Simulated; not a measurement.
# CuI (Marshite): which magnetic order is lowest

Does CuI (Marshite) prefer parallel or opposed moments?

Calculated with an electronic-structure code; PBEsol with U = 6 eV on Cu d; plane-wave spin-polarised DFT, collinear, PAW, self-consistent single point; PAW set soft_1.

The database entry behind the starting cell differs from later determinations by our own check (about 0.15 % long (mineral sample)), so it need not match the best structure at ambient conditions.

**1. Set-up**

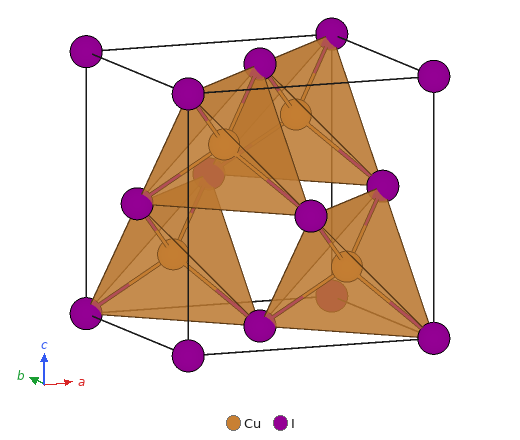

The cell as given, slightly off an axis (copper orange, iodine purple). This picture shows the conventional cell, with its axes. Bonds to atoms that aren't drawn are left out. Some periodic images of atoms are drawn too.

Coordinates:

```cif
data_structure
_symmetry_space_group_name_H-M 'F-43m'
_symmetry_Int_Tables_number 216
_cell_length_a 6.0630
_cell_length_b 6.0630
_cell_length_c 6.0630
_cell_angle_alpha 90.000
_cell_angle_beta 90.000
_cell_angle_gamma 90.000
_cell_volume 222.88
loop_
_atom_site_label
_atom_site_type_symbol
_atom_site_symmetry_multiplicity
_atom_site_Wyckoff_symbol
_atom_site_fract_x
_atom_site_fract_y
_atom_site_fract_z
_atom_site_occupancy
Cu1 Cu 4 d 0.25000 0.25000 0.75000 1
I1 I 4 a 0.00000 0.00000 0.00000 1
```

**2. Start 1: ferro +**

The first start has every moment pointing the same way.

input.yaml

```yaml
crystal:
  lattice:
    - [0.0, 3.0315, 3.0315]
    - [3.0315, 0.0, 3.0315]
    - [3.0315, 3.0315, 0.0]
  atoms:
    - { symbol: Cu, position: [0.25, 0.25, 0.25], spin: 1.0 }
    - { symbol: I, position: [0.0, 0.0, 0.0] }
magnetization:
  spin_polarized: true
kpoints:
  mp_grid: { grid: [8, 8, 8] }
hamiltonian:
  xc: pbesol
  hubbard:
    sites: [{ species: Cu, l: d, u_eff: 6.0 }]
    projectors: ortho-atomic
  pseudopotentials: { kind: paw, paw: { folder: soft_1 }, xc_functional: pbe }
scf:
  occupations: { method: fermi_dirac, width: 0.05 }
checkpoint:
  write: ground.run
  compress: false
  write_wavefunctions: false
  write_every: 100000
```

On the command line:

```console
> dft run input.yaml --threads 4 --pin off --max-ram 8192MiB --backend cpu --events-out ev --progress --plain --runs-dir out
```

Numbers of over 12 decimals in the logs are rounded to 6 here.

What it wrote:

```text
Engine: dft, aarch64-unknown-linux-gnu
Pseudopotentials: kind: paw
Pseudopotential: Cu, paw, valence charge 19, recommended cutoff 420 eV (normal), soft_1/Cu.paw
Pseudopotential: I, paw, valence charge 17, recommended cutoff 420 eV (normal), soft_1/I.paw
Functional definition: PBEsol
  exchange = pbesol_x
  correlation = pbesol_c
Crystal: 2 atoms, lattice volume = 55.719 Å³
Basis set: ecut = 420 eV, 1067 PW (Γ)
Bands: 23, of which v1, the nominal top of the filled ones, is band 18 counted from 1 (17 counted from 0)
Symmetry: 24 space group operations
Space group: F-43m (ITA 216), of the structure as read, at distance tolerance 3.8e-5 Å
Magnetic group: BNS 216.74 (UNI 1576), of the structure as read, at distance tolerance 3.8e-5 Å
k-points: 29 of 512 (time reversal used)
Non-local potential: Cu, projectors of the file, l = 0: 3, l = 1: 2, l = 2: 3, l = 3: 1
Non-local potential: I, projectors of the file, l = 0: 2, l = 1: 2, l = 2: 2, l = 3: 1
PAW form: soft (Blöchl's): semilocal exchange-correlation on the pseudo side does not see the compensation charge
PAW frozen core: Cu, regenerated for the run's functional, and the local potential with it (the file was generated under x = pbe(κ = 0.804, μ = 0.219515), c = pbe(β = 0.066725))
PAW frozen core: I, regenerated for the run's functional, and the local potential with it (the file was generated under x = pbe(κ = 0.804, μ = 0.219515), c = pbe(β = 0.066725))
PAW one-centre angular grid: Cu, 590 points (default); XC on 64 Gauss nodes
PAW one-centre angular grid: I, 590 points (default); XC on 64 Gauss nodes
Initial density: superposition of atomic densities (chi_scale 0.1, normalization cell, long waves kept (reshape's long-wave potential 0.00 eV rms))
Starting moments: Σ|m| = 1 μB on 1 of 2 sites
Initial wavefunctions: pseudopotential atomic-orbital guess
Functional: x = pbesol(κ = 0.804, μ = 0.123457), c = pbesol(β = 0.046)
SCF iter   1: F=—  HF=-14021.920231 eV  |F-HF|=—  |Δ(HF+E_count)|=         —  Δρ=1.05e-1 (↑3.31e-2 ↓1.05e-1)  dr2=3.78e0  dr2_m=2.23e0  M=0.000 μB ∫|m|=0.096 μB  β_m=0.30  ethr=3.10e-3  ⟨swp⟩=7.3  Hψ=6729  notcnv=0
preconditioner: auto → none  [insulator: Δε(μ)=1.406 eV  Ē_g=12.196 eV  σ=0.050 eV  W_gap=1.00  n_scr=14 (ndim 8)  ℏωp=21.1 eV  f_vac=0.150  D(μ)=0.00/eV (n_scr^D=0)  ε∞_Penn≈4.0]
SCF iter   2: F=—  HF=-14021.038781 eV  |F-HF|=—  |Δ(HF+E_count)|=   8.81e-1  Δρ=5.67e-2 (↑5.67e-2 ↓3.62e-2)  dr2=2.16e-1  dr2_m=1.07e0  M=0.000 μB ∫|m|=0.110 μB  β_m=0.30  ethr=3.10e-3  ⟨swp⟩=3.5  Hψ=3364  notcnv=0  defer=56
SCF iter   3: F=—  HF=-14021.050805 eV  |F-HF|=—  |Δ(HF+E_count)|=   1.20e-2  Δρ=3.46e-2 (↑3.31e-2 ↓3.46e-2)  dr2=4.72e-2  dr2_m=5.77e-1  M=0.000 μB ∫|m|=0.075 μB  β_m=0.30  ethr=5.99e-4  ⟨swp⟩=2.0  Hψ=2780  notcnv=0  defer=56
SCF iter   4: F=—  HF=-14021.105339 eV  |F-HF|=—  |Δ(HF+E_count)|=   5.45e-2  Δρ=2.72e-2 (↑2.72e-2 ↓2.15e-2)  dr2=1.14e-2  dr2_m=3.02e-1  M=0.000 μB ∫|m|=0.059 μB  β_m=0.30  ethr=1.31e-4  ⟨swp⟩=2.7  Hψ=2384  notcnv=0  defer=56
SCF iter   5: F=—  HF=-14021.146435 eV  |F-HF|=—  |Δ(HF+E_count)|=   4.11e-2  Δρ=1.86e-2 (↑1.86e-2 ↓1.68e-2)  dr2=9.39e-4  dr2_m=1.60e-1  M=0.000 μB ∫|m|=0.044 μB  β_m=0.30  ethr=3.16e-5  ⟨swp⟩=2.0  Hψ=2312  notcnv=0  defer=56
SCF iter   6: F=—  HF=-14021.159139 eV  |F-HF|=—  |Δ(HF+E_count)|=   1.27e-2  Δρ=1.41e-2 (↑1.41e-2 ↓1.17e-2)  dr2=1.71e-3  dr2_m=8.49e-2  M=0.000 μB ∫|m|=0.033 μB  β_m=0.30  ethr=2.61e-6  ⟨swp⟩=2.3  Hψ=2122  notcnv=0  defer=56
Mixer restart at iter 6: flushing history
spin-set hold released at iteration 6 (site moments contracting): the magnetisation degrees of freedom join the quasi-Newton model from the next iteration; the mixer history was flushed
SCF iter   7: F=—  HF=-14021.165061 eV  |F-HF|=—  |Δ(HF+E_count)|=   5.92e-3  Δρ=9.77e-3 (↑9.77e-3 ↓9.08e-3)  dr2=1.31e-4  dr2_m=4.54e-2  M=0.000 μB ∫|m|=0.025 μB  β_m=0.65  ethr=2.61e-6  ⟨swp⟩=1.5  Hψ=1610  notcnv=0  defer=56
SCF iter   8: F=—  HF=-14021.175563 eV  |F-HF|=—  |Δ(HF+E_count)|=   1.05e-2  Δρ=3.48e-3 (↑3.48e-3 ↓2.94e-3)  dr2=1.37e-2  dr2_m=3.94e-5  M=-0.000 μB ∫|m|=0.003 μB  β_m=0.45  ethr=3.63e-7  ⟨swp⟩=3.0  Hψ=2856  notcnv=0  defer=56
SCF iter   9: F=—  HF=-14021.171677 eV  |F-HF|=—  |Δ(HF+E_count)|=   3.89e-3  Δρ=2.03e-4 (↑1.19e-4 ↓2.03e-4)  dr2=1.90e-5  dr2_m=8.88e-6  M=-0.000 μB ∫|m|=0.003 μB  β_m=0.69  ethr=3.63e-7  ⟨swp⟩=3.0  Hψ=3161  notcnv=0  defer=56
SCF iter  10: F=—  HF=-14021.171697 eV  |F-HF|=—  |Δ(HF+E_count)|=   2.01e-5  Δρ=8.70e-5 (↑4.57e-5 ↓8.70e-5)  dr2=8.30e-7  dr2_m=2.11e-6  M=-0.000 μB ∫|m|=0.001 μB  β_m=0.84  ethr=5.26e-8  ⟨swp⟩=2.0  Hψ=1825  notcnv=0  defer=56
SCF iter  11: F=—  HF=-14021.171701 eV  |F-HF|=—  |Δ(HF+E_count)|=   4.31e-6  Δρ=1.36e-5 (↑1.36e-5 ↓3.32e-6)  dr2=7.99e-8  dr2_m=3.51e-8  M=-0.000 μB ∫|m|=0.000 μB  β_m=0.81  ethr=2.78e-10  ⟨swp⟩=1.6  Hψ=3731  notcnv=0
iter 12 did not close the SCF: its close was put off for a magnetic moment that had not settled (scf_convergence_deferred on its scf_iter line)
SCF iter  12: F=-14021.171701 eV  HF=-14021.171701 eV  |F-HF|=7.46e-9  |Δ(HF+E_count)|=   2.74e-8  Δρ=3.92e-6 (↑1.65e-6 ↓3.92e-6)  dr2=1.32e-8  dr2_m=3.06e-9  M=0.000 μB ∫|m|=0.000 μB  β_m=0.75  ethr=2.22e-10  ⟨swp⟩=2.5  Hψ=2847  notcnv=0
iter 13 did not close the SCF: its close was put off for a magnetic moment that had not settled (scf_convergence_deferred on its scf_iter line)
SCF iter  13: F=-14021.171701 eV  HF=-14021.171701 eV  |F-HF|=9.09e-10  |Δ(HF+E_count)|=  7.09e-10  Δρ=1.48e-6 (↑1.48e-6 ↓1.08e-6)  dr2=4.96e-10  dr2_m=7.94e-10  M=0.000 μB ∫|m|=0.000 μB  β_m=0.81  ethr=3.68e-11  ⟨swp⟩=1.0  Hψ=3658  notcnv=0
iter 14 did not close the SCF: its close was put off for a magnetic moment that had not settled (scf_convergence_deferred on its scf_iter line)
SCF iter  14: F=-14021.171701 eV  HF=-14021.171701 eV  |F-HF|=6.55e-11  |Δ(HF+E_count)|=   1.54e-9  Δρ=3.27e-7 (↑3.27e-7 ↓3.02e-7)  dr2=1.04e-11  dr2_m=4.83e-11  M=0.000 μB ∫|m|=0.000 μB  β_m=0.84  ethr=1.38e-12  ⟨swp⟩=1.0  Hψ=3888  notcnv=0
SCF iter  15: F=-14021.171701 eV  HF=-14021.171701 eV  |F-HF|=5.46e-12  |Δ(HF+E_count)|=  1.00e-10  Δρ=4.43e-8 (↑4.43e-8 ↓3.51e-8)  dr2=7.56e-14  dr2_m=7.98e-13  M=0.000 μB ∫|m|=0.000 μB  ethr=1.00e-12  ⟨swp⟩=1.0  Hψ=3328  notcnv=0
SCF 1 converged in 15 iterations: F = -14021.171701 eV  dr2 = 7.56e-14
  greatest PAW one-centre occupation: 1.000 electrons in one spin orbital (limit 2), on the Cu atom at site 0 (counted from 0), in its partial waves of l = 0
WARN: the starting moments were not kept: the SCF closed with an absolute magnetisation of 1.0e-6 μB, where they sum to 1 μB in size (1 site). That is at most 0.1 of that sum. Measured as dr2_m measures the in/out step, that magnetisation stands 1.7e-13 eV from none, at or under the dr2_threshold of 1.0e-7 eV: it is no larger than a step whose dr2_m would equal this threshold. The system may hold no moment; this SCF  [...]
SCF converged after 15 iterations
Magnetization: 0.0000 μB (18.0000 up, 18.0000 down)
Absolute magnetization: 0.0000 μB (∫|ρ↑−ρ↓|, with the PAW one-centre terms)
Spin contamination: 0.0000 ħ² per cell (⟨S²⟩ above its minimum at these occupations)
Per-site moments (μB) at R_I (Å): [(-2.2217994217560147e-8, 1.082959), (2.2041941375073186e-7, 1.082959)]
Free energy (F): -14021.171701 eV
Harris-Foulkes:  -14021.171701 eV  (|F-HF|=5.46e-12)
Internal energy: -14021.171701 eV  (E = F + TS)
E sigma→0 (E₀):  -14021.171701 eV
Fermi energy:    8.116631 eV
--- Per-component energies (eV) ---
  E_band       = -893.961499
  E_kinetic    = 420.487337
  E_local      = -8268.792127  (includes V_loc(G=0)·N_el)
  E_nonlocal   = 1025.959324
  E_hartree    = 3622.272236
  E_xc         = -173.366394
  E_vxc        = -196.669856  (∫ρ·V_xc dr)
  E_hubbard    = 0.152870  (on-site DFT+U / exact-exchange correction)
  E_vhub       = -29.540588  (the Hubbard potential's part of the band-sum identity)
  E_paw        = -6494.370402  (= ΣΔE_a)
  E_vpaw       = -1089.948648  (= ΣTr[D̂ρ^β])
  E_aug_tail   = -0.001431  (compensation charges beyond the density's cutoff)
  E_ewald      = -4154.131452
  E_core_change = 0.618339  (= ΣΔE_core)
  E_smearing   = -0.000000  (= −TS)
  E_closure    = 0.000000  (closes the sum)
  Σ components = -14021.171701   (vs F -14021.171701, Δ=0.00e0)
Occupation matrices written to <dir>
```

Wall time 4 s (4 threads of Arm Neoverse V1, shared host); peak memory 0.41 GiB.

The column dr2 measures how far the density is from self-consistency, as an energy; F and HF (Harris–Foulkes) agree once it is small.

The site moment vanishes on all atoms.

The run ends non-magnetic by the rule used here (no moment over 0.15 μB; the largest is 0.000).

**3. Run 2 (antiferro q=(0,1/2,1/2) +−)**

Wavevectors q are in fractions of the reciprocal vectors of the first cell as typed.

Opposed moments come next; the k mesh has the same density, so that energies compare.

The cell is doubled to 4 atoms to hold this order.

input.yaml, the sections that differ from step 2:

```yaml
crystal:
  lattice:
    - [0.0, 3.0315, 3.0315]
    - [6.063, 0.0, 6.063]
    - [6.063, 3.0315, 3.0315]
  atoms:
    - { symbol: Cu, position: [0.25, 0.0, 0.25], spin: 1.0 }
    - { symbol: Cu, position: [0.25, 0.5, 0.25], spin: -1.0 }
    - { symbol: I, position: [0.0, 0.0, 0.0] }
    - { symbol: I, position: [0.0, 0.5, 0.0] }
kpoints:
  mp_grid: { grid: [8, 4, 8] }
# magnetization, hamiltonian, scf, checkpoint: as in step 2
```

What it wrote:

```text
[...]
Crystal: 4 atoms, lattice volume = 111.438 Å³
Basis set: ecut = 420 eV, 2173 PW (Γ)
Bands: 45, of which v1, the nominal top of the filled ones, is band 36 counted from 1 (35 counted from 0)
Symmetry: 8 space group operations
[...]
k-points: 39 of 256 (time reversal used)
[...]
Starting moments: Σ|m| = 2 μB on 2 of 4 sites
Starting magnetic order: antiferromagnet; a translation exchanges its spin sublattices: spin-degenerate at every k-point
[...]
SCF iter   1: F=—  HF=-28043.841392 eV  |F-HF|=—  |Δ(HF+E_count)|=         —  Δρ=7.74e-2 (↑7.74e-2 ↓7.74e-2)  dr2=7.50e0  dr2_m=4.44e0  M=0.000 μB ∫|m|=0.140 μB  β_m=0.30  ethr=3.10e-3  ⟨swp⟩=8.9  Hψ=7775  notcnv=0  defer=3
[...]
spin=Collinear: Resta preconditioning applied to the charge; magnetization (m = ρ↑ − ρ↓) channel mixes plain (no charge-response kernel on spin).
SCF iter   2: F=—  HF=-28042.444952 eV  |F-HF|=—  |Δ(HF+E_count)|=    1.40e0  Δρ=4.81e-2 (↑4.81e-2 ↓4.81e-2)  dr2=1.52e0  dr2_m=2.19e0  M=0.000 μB ∫|m|=0.141 μB  β_m=0.30  ethr=3.10e-3  ⟨swp⟩=3.0  Hψ=3144  notcnv=0  defer=112
[...]
SCF iter  15: F=-28042.343403 eV  HF=-28042.343403 eV  |F-HF|=1.13e-9  |Δ(HF+E_count)|=   1.12e-8  Δρ=5.79e-7 (↑5.79e-7 ↓5.79e-7)  dr2=1.67e-9  dr2_m=2.53e-12  M=0.000 μB ∫|m|=0.000 μB  ethr=1.89e-11  ⟨swp⟩=1.0  Hψ=4650  notcnv=0
SCF 1 converged in 15 iterations: F = -28042.343403 eV  dr2 = 1.67e-9
[...]
SCF converged after 15 iterations
Magnetization: 0.0000 μB (36.0000 up, 36.0000 down)
Absolute magnetization: 0.0000 μB (∫|ρ↑−ρ↓|, with the PAW one-centre terms)
[...]
Per-site moments (μB) at R_I (Å): [(-5.606055320869487e-8, 1.082959), (5.606055320869488e-8, 1.082959), (9.719988585737437e-17, 1.082959), (-9.719990443107282e-17, 1.082959)]
Free energy (F): -28042.343403 eV
[...]
Internal energy: -28042.343403 eV  (E = F + TS)
E sigma→0 (E₀):  -28042.343403 eV
Fermi energy:    8.116614 eV
[...]
Occupation matrices written to <dir>
```

The job ended after 6.9 s (4 threads; peak memory 0.65 GiB; 26 s of CPU time).

The site moment vanishes on all atoms.

The run ends non-magnetic by the rule used here (no moment over 0.15 μB; the largest is 0.000).

**4. Run 3 (antiferro q=(0,0,1/2) +−)**

The density is converged from the given moments; the state reached depends on that start.

This order needs a doubled cell of 4 atoms.

This run holds the same structure in another cell (b 8.574 → 4.287 Å, c 7.426 → 8.574 Å, α 30.0 → 60.0°, β 54.7 → 60.0°).

input.yaml, the sections that differ from step 3:

```yaml
crystal:
  lattice:
    - [0.0, 3.0315, 3.0315]
    - [3.0315, 0.0, 3.0315]
    - [6.063, 6.063, 0.0]
  atoms:
    - { symbol: Cu, position: [0.25, 0.25, 0.125], spin: 1.0 }
    - { symbol: Cu, position: [0.25, 0.25, 0.625], spin: -1.0 }
    - { symbol: I, position: [0.0, 0.0, 0.0] }
    - { symbol: I, position: [0.0, 0.0, 0.5] }
kpoints:
  mp_grid: { grid: [8, 8, 4] }
# magnetization, hamiltonian, scf, checkpoint: as in step 3
```

What it wrote:

```text
[...]
Crystal: 4 atoms, lattice volume = 111.438 Å³
Basis set: ecut = 420 eV, 2135 PW (Γ)
Bands: 45, of which v1, the nominal top of the filled ones, is band 36 counted from 1 (35 counted from 0)
Symmetry: 6 space group operations
[...]
k-points: 35 of 256 (time reversal used)
[...]
Starting moments: Σ|m| = 2 μB on 2 of 4 sites
[...]
Absolute magnetization: 0.0000 μB (∫|ρ↑−ρ↓|, with the PAW one-centre terms)
[...]
Per-site moments (μB) at R_I (Å): [(-7.4740422969918e-8, 1.082959), (7.474042296991805e-8, 1.082959), (6.044188659188237e-8, 1.082959), (-6.044188659188237e-8, 1.082959)]
Free energy (F): -28042.343402 eV
[...]
Internal energy: -28042.343402 eV  (E = F + TS)
E sigma→0 (E₀):  -28042.343402 eV
Fermi energy:    8.116614 eV
[...]
Occupation matrices written to <dir>
[key lines of the parts left out:]
SCF converged after 15 iterations
Magnetization: 0.0000 μB (36.0000 up, 36.0000 down)
```

It took 6.4 s on 4 threads; peak memory 0.6 GiB.

The site moment vanishes on all atoms.

The run ends non-magnetic by the rule used here (no moment over 0.15 μB; the largest is 0.000).

**5. Summary of results**

| Quantity | Value |
| --- | --- |
| lowest state found | non-magnetic |
| starts that kept a moment | 0 of 3 |

None of the 3 starts keeps a moment, so these runs find no magnetism at this level; orders in larger cells may still exist. The runs' energies spread over under 0.001 meV an atom.

Caveats: Only 1 distinct collinear end states were compared; further patterns, canted and longer-period orders are not in the ranking. The cell is a database entry; whether it is the phase that this substance takes at low temperature was not checked, so the results belong to this structure alone.

[Logs and program files are shortened in this print: banners, set-up blocks, solver, clock and traceback lines can be left out without a mark of their own.]

[Logs are printed without paths, hosts, clocks, repeated set-up lines and the standing remarks that a program may print on its own settings, such as how far it seeks lower states.]

[Hosts, paths, dates, database ids (printed as entryN), source tags and the programs' standing remarks are cut or masked in the printed files.]

[Where a cell is said to come from a database of computed structures, the database is the Materials Project.]
